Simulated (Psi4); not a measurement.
# C2H3N (isocyanomethane), step by step

Aim: a geometry optimisation (singlet C2H3N, PBEh-3c/def2-mSVP), then the energy (doublet C2H3N+, UPBEh-3c/def2-mSVP), then a geometry optimisation (doublet C2H3N+, UPBEh-3c/def2-mSVP), then the energy (singlet C2H3N, PBEh-3c/def2-mSVP) of C2H3N. 

The results are computed with Psi4 1.11.

**Experimental background.**

NIST CCCBDB quotes, for the gas: dipole moment 3.85 D.

The runs below are set against these values where they give the same quantity.

**1. The structure to begin with**

C2H3N has 6 atoms, charge 0, and is taken as a singlet. SMILES: `[C-]#[N+]C`. All atoms were displaced at random from a relaxed shape. The run starts from this shape.

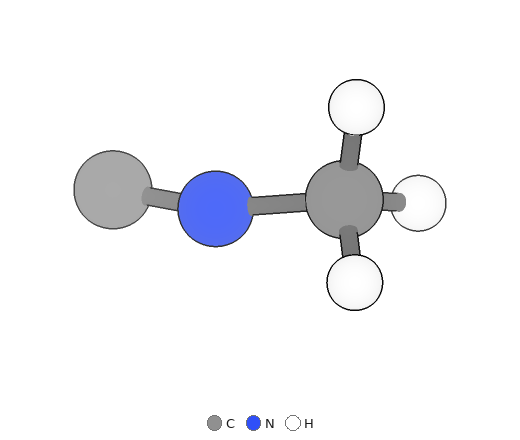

The structure, seen from a chosen angle (carbon grey, nitrogen blue, hydrogen white).

**2. A structure relaxation at PBEh-3c/def2-mSVP (density fitting) (run 1)**

File calc.inp:

```
memory 1600 mb

molecule {
  C      1.57114098    -3.27658668     1.84018317
  N      0.95643763    -1.37987235     0.58211690
  C     -0.35489246     0.78867531    -0.43732609
  H     -2.23008470     0.33485002    -1.28175588
  H      0.87594853     1.44780611    -1.92628099
  H     -0.67509521     2.21142365     1.10333550
  units bohr
}

set {
  reference rks
}

energy_value, wavefunction = opt("pbeh-3c", return_wfn=True)
```

Started as:

```bash
$ psi4 calc.inp calc.out -n 1
```

calc.out:

```text
[...]
  Running in c1 symmetry.
[...]
  Nuclear repulsion =   58.129160487219416
[...]
  Multiplicity = 1
[...]
  Nalpha       = 11
  Nbeta        = 11
[...]
    Number of basis functions: 51
[...]
   @DF-RKS iter   1:  -132.32769587805487   -7.55968e-01   7.21434e-03 ADIIS/DIIS
[...]
   @DF-RKS iter   7:  -132.41505481035753   -1.76215e-12   4.27607e-09 DIIS
[...]
    Orbital Energies [Eh]
    ---------------------
    Doubly Occupied:
       1A    -14.674806     2A    -10.508598     3A    -10.477391
       4A     -1.059769     5A     -0.862130     6A     -0.625734
       7A     -0.539924     8A     -0.539881     9A     -0.389564
      10A     -0.389550    11A     -0.355239
[...]
  @DF-RKS Final Energy:  -132.41505481035753
   => Energetics <=
    Nuclear Repulsion Energy =             60.3707400874157543
    One-Electron Energy =                -296.9923879927282542
    Two-Electron Energy =                 115.1595289358800756
    DFT Exchange-Correlation Energy =     -10.9581198436969007
    Empirical Dispersion Energy =           0.0051840027717768
    VV10 Nonlocal Energy =                  0.0000000000000000
    Total Energy =                       -132.4150548103575318
[...]
  -Total Gradient:
     Atom            X                  Y                   Z
    ------   -----------------  -----------------  -----------------
       1        0.000112021820    -0.000184201856     0.000096754513
       2       -0.000097412766     0.000114396410    -0.000048379263
       3        0.000072003030     0.000022726224    -0.000040144731
       4       -0.000030380919     0.000023503903    -0.000014489417
       5       -0.000030331533     0.000008013831    -0.000007099119
       6       -0.000027801945     0.000019237411     0.000011432401
[...]
```

The script printed:

```text
Optimizer: Optimization complete!
```

It took 38 s on 1 thread of Intel Xeon Platinum 8259CL at 2.50GHz (Skylake/Cascade Lake), shared host; peak memory 0.43 GiB.

The path in brief:

| step | energy from the first frame kept (eV) | largest force (eV/Å) |
| --- | --- | --- |
| 0 | 0.0000 | 7.3787 |
| 1 | -0.4436 | 1.1453 |
| 2 | -0.4638 | 0.3965 |
| 3 | -0.4830 | 0.3408 |
| 4 | -0.4872 | 0.1895 |
| 5 | -0.4898 | 0.0698 |
| 6 | -0.4898 | 0.0122 |

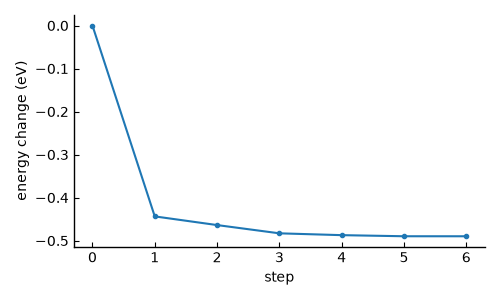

Energy along the run.

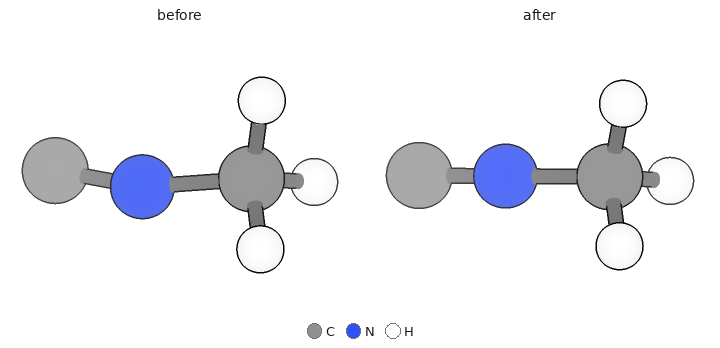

Before and after, at one scale.

After the run. Bond lengths: C1–N2 1.165 Å, N2–C3 1.408 Å, C3–H4 1.088 Å, C3–H5 1.088 Å, C3–H6 1.088 Å. Angles: C1–N2–C3 180.0°, N2–C3–H4 110.2°, N2–C3–H5 110.2°, N2–C3–H6 110.2°, H4–C3–H5 108.7°, H4–C3–H6 108.7°, H5–C3–H6 108.8°.

**3. The doublet cation: a single-point energy at UPBEh-3c/def2-mSVP (density fitting) (run 2)**

File calc.in:

```
memory 1600 mb

molecule {
  1 2
  C      1.68118162    -3.18937393     1.66026235
  N      0.78692164    -1.40987175     0.72063761
  C     -0.29155828     0.74075752    -0.41496307
  H     -2.10891924     0.26495094    -1.25268622
  H      0.94780537     1.46151607    -1.88972990
  H     -0.57714881     2.21656749     0.98907698
  units au
}

set globals {
  reference uks
}

e, wfn = energy("pbeh-3c", return_wfn=True)
print_variables()
```

Started as:

```bash
$ psi4 -n 1 calc.in calc.out
```

calc.out:

```text
[...]
  Running in c1 symmetry.
[...]
  Nuclear repulsion =   60.370745133337138
[...]
  Multiplicity = 2
[...]
  Nalpha       = 11
  Nbeta        = 10
[...]
    Number of basis functions: 51
[...]
   @DF-UKS iter   1:  -131.90571018134045   -1.41738e-01   8.32895e-03 DIIS/ADIIS
[...]
   @DF-UKS iter  10:  -131.99711309550096   -7.13609e-09   3.99623e-07 DIIS
[...]
   @S^2 Observed:                8.126582757E-01
[...]
  @DF-UKS Final Energy:  -131.99711309550096
   => Energetics <=
    Nuclear Repulsion Energy =             60.3707451333371381
    One-Electron Energy =                -290.3750579556422053
    Two-Electron Energy =                 108.7413264042257310
    DFT Exchange-Correlation Energy =     -10.7393106807535705
    Empirical Dispersion Energy =           0.0051840033319262
    VV10 Nonlocal Energy =                  0.0000000000000000
    Total Energy =                       -131.9971130955009642
  UHF NO Occupations:
  HONO-2 :    9  A 1.9843711
  HONO-1 :   10  A 1.9843704
[...]
 Multipole Moments:
 ------------------------------------------------------------------------------------
     Multipole            Electronic (a.u.)      Nuclear  (a.u.)        Total (a.u.)
 ------------------------------------------------------------------------------------
 L = 1.  Multiply by 2.5417464519 to convert [e a0] to [Debye]
 Dipole X            :          1.9025596           -1.8036634            0.0988962
 Dipole Y            :         -3.7909691            3.5944828           -0.1964863
 Dipole Z            :          2.0016762           -1.8979206            0.1037557
 Magnitude           :                                                    0.2432130
[...]
```

It took 9.9 s on 1 thread of Intel Xeon Platinum 8259CL at 2.50GHz (Skylake/Cascade Lake), shared host; peak memory 0.39 GiB.

**4. The doublet cation: a structure relaxation at UPBEh-3c/def2-mSVP (density fitting) (run 3)**

File job.dat:

```
memory 1.6 GB

molecule {
  1 2
  C      0.889643    -1.687744     0.878573
  N      0.416421    -0.746072     0.381345
  C     -0.154286     0.391992    -0.219589
  H     -1.115992     0.140206    -0.662893
  H      0.501557     0.773401    -1.000002
  H     -0.305414     1.172957     0.523397
  symmetry c1
}

set {
  reference uks
}

result, w = optimize("pbeh-3c", return_wfn=True)
```

Started as:

```bash
$ psi4 -i job.dat -o job.out -n 1
```

job.out:

```text
[...]
  Running in c1 symmetry.
[...]
  Nuclear repulsion =   60.370745095163734
[...]
  Multiplicity = 2
[...]
  Nalpha       = 11
  Nbeta        = 10
[...]
    Number of basis functions: 51
[...]
   @DF-UKS iter   1:  -131.90571018178409   -1.41738e-01   8.32895e-03 DIIS/ADIIS
[...]
   @DF-UKS iter   9:  -132.00008494964155   -7.38964e-13   4.25633e-09 DIIS
[...]
   @S^2 Observed:                7.976301482E-01
[...]
  @DF-UKS Final Energy:  -132.00008494964155
   => Energetics <=
    Nuclear Repulsion Energy =             60.7463890879876516
    One-Electron Energy =                -291.1070685309046553
    Two-Electron Energy =                 109.1099624497660585
    DFT Exchange-Correlation Energy =     -10.7546398625886024
    Empirical Dispersion Energy =           0.0052719060979956
    VV10 Nonlocal Energy =                  0.0000000000000000
    Total Energy =                       -132.0000849496415469
  UHF NO Occupations:
  HONO-2 :    9  A 1.9881488
  HONO-1 :   10  A 1.9881487
[...]
  -Total Gradient:
     Atom            X                  Y                   Z
    ------   -----------------  -----------------  -----------------
       1        0.000044611686    -0.000073076086     0.000038727784
       2       -0.000132474340     0.000235867966    -0.000123932696
       3        0.000058619549    -0.000107329610     0.000054638568
       4        0.000005951796    -0.000020262445     0.000008389619
       5        0.000011999858    -0.000017142985     0.000007010387
       6        0.000009122019    -0.000016113181     0.000013972720
[...]
```

Standard output:

```text
Optimizer: Optimization complete!
```

Wall time 33 s (1 thread of Intel Xeon Platinum 8259CL at 2.50GHz (Skylake/Cascade Lake), shared host); peak memory 0.43 GiB.

Steps, from the record of the run:

| step | energy from the first frame kept (eV) | largest force (eV/Å) |
| --- | --- | --- |
| 0 | 0.0000 | 4.2282 |
| 1 | -0.0777 | 0.4702 |
| 2 | -0.0804 | 0.1920 |
| 3 | -0.0809 | 0.0153 |

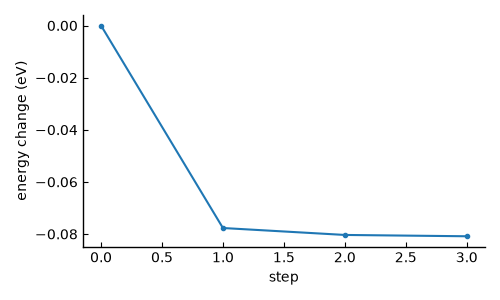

Energy along the run.

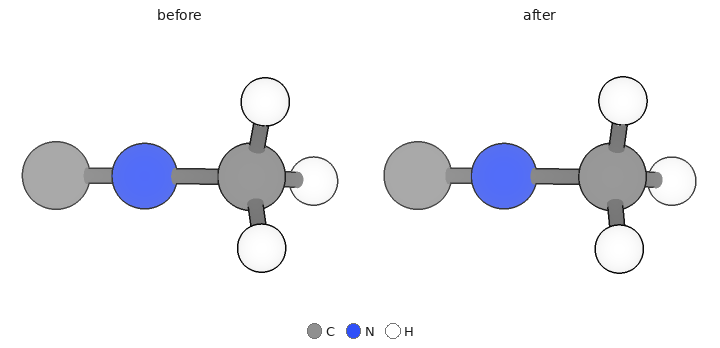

Before and after, at one scale.

After the run. Bond lengths: C1–N2 1.135 Å, N2–C3 1.428 Å, C3–H4 1.088 Å, C3–H5 1.088 Å, C3–H6 1.088 Å. Angles: C1–N2–C3 180.0°, N2–C3–H4 108.0°, N2–C3–H5 108.0°, N2–C3–H6 108.0°, H4–C3–H5 110.9°, H4–C3–H6 110.9°, H5–C3–H6 110.9°.

**5. A single-point energy at PBEh-3c/def2-mSVP (density fitting) (run 4)**

File job.in:

```
memory 1600 mb

molecule m {
  0 1
  C      1.66779480    -3.16365098     1.64663554
  N      0.79761182    -1.43025056     0.73138637
  C     -0.29700826     0.75148361    -0.42057178
  H     -2.10342580     0.20075317    -1.23296126
  H      0.99271282     1.41335829    -1.87830273
  H     -0.55180192     2.17806999     1.03763539
  units bohr
}


result, w = energy('pbeh-3c', return_wfn=True)
```

Started as:

```bash
$ psi4 -i job.in -o job.out -n 1
```

job.out:

```text
[...]
  Running in c1 symmetry.
[...]
  Nuclear repulsion =   60.746396968026765
[...]
  Multiplicity = 1
[...]
  Nalpha       = 11
  Nbeta        = 11
[...]
    Number of basis functions: 51
[...]
   @DF-RKS iter   1:  -132.32946506345013   -5.44207e-01   7.78748e-03 DIIS/ADIIS
[...]
   @DF-RKS iter   8:  -132.41212489103495   -2.58484e-09   2.28891e-07 DIIS
[...]
  @DF-RKS Final Energy:  -132.41212489103495
   => Energetics <=
    Nuclear Repulsion Energy =             60.7463969680267653
    One-Electron Energy =                -297.7343115925534676
    Two-Electron Energy =                 115.5430718861273363
    DFT Exchange-Correlation Energy =     -10.9725540547197618
    Empirical Dispersion Energy =           0.0052719020841716
    VV10 Nonlocal Energy =                  0.0000000000000000
    Total Energy =                       -132.4121248910349493
[...]
 Multipole Moments:
 ------------------------------------------------------------------------------------
     Multipole            Electronic (a.u.)      Nuclear  (a.u.)        Total (a.u.)
 ------------------------------------------------------------------------------------
 L = 1.  Multiply by 2.5417464519 to convert [e a0] to [Debye]
 Dipole X            :          1.1476484           -1.7661021           -0.6184537
 Dipole Y            :         -2.2872478            3.5196782            1.2324304
 Dipole Z            :          1.2076647           -1.8583945           -0.6507299
 Magnitude           :                                                    1.5247358
[...]
```

Run time: 7.2 s. Hardware: 1 thread of Intel Xeon Platinum 8259CL at 2.50GHz (Skylake/Cascade Lake), shared host; peak memory 0.39 GiB.

**6. What came out**

| quantity | value |
| --- | --- |
| run 1, PBEh-3c/def2-mSVP: total energy at the end | -132.41505 Eh |
| run 1, PBEh-3c/def2-mSVP: dipole moment | 3.74 D |
| run 1, PBEh-3c/def2-mSVP: HOMO energy | -9.67 eV |
| run 1, PBEh-3c/def2-mSVP: LUMO energy | 1.81 eV |
| run 1, PBEh-3c/def2-mSVP: HOMO–LUMO gap | 11.48 eV |
| doublet cation, run 2: total energy | -131.99711 Eh |
| doublet cation, run 2: HOMO energy (highest over α and β) | -18.23 eV |
| doublet cation, run 2: LUMO energy (lowest over α and β) | -12.70 eV |
| doublet cation, run 2: ⟨S²⟩ | 0.813 |
| doublet cation, run 3: total energy at the end | -132.00008 Eh |
| doublet cation, run 3: HOMO energy (highest over α and β) | -18.43 eV |
| doublet cation, run 3: LUMO energy (lowest over α and β) | -12.61 eV |
| doublet cation, run 3: ⟨S²⟩ | 0.798 |
| run 4, PBEh-3c/def2-mSVP: total energy | -132.41212 Eh |
| run 4, PBEh-3c/def2-mSVP: dipole moment | 3.88 D |
| run 4, PBEh-3c/def2-mSVP: HOMO energy | -9.46 eV |
| run 4, PBEh-3c/def2-mSVP: LUMO energy | 2.18 eV |
| run 4, PBEh-3c/def2-mSVP: HOMO–LUMO gap | 11.64 eV |
| adiabatic ionisation energy (to the doublet cation, no zero-point term) | 11.292 eV |

The adiabatic ionisation energy (to the doublet cation, no zero-point term) is 11.29 eV (1090 kJ/mol). The optimisation (run 1, PBEh-3c/def2-mSVP) took 7 steps and changed the energy by -0.490 eV. At PBEh-3c/def2-mSVP: The measured dipole moment is 3.85 D (NIST CCCBDB); the computed value is 0.11 D (3.0 %) too low. The optimisation (doublet cation, run 3) took 4 steps and changed the energy by -0.081 eV.
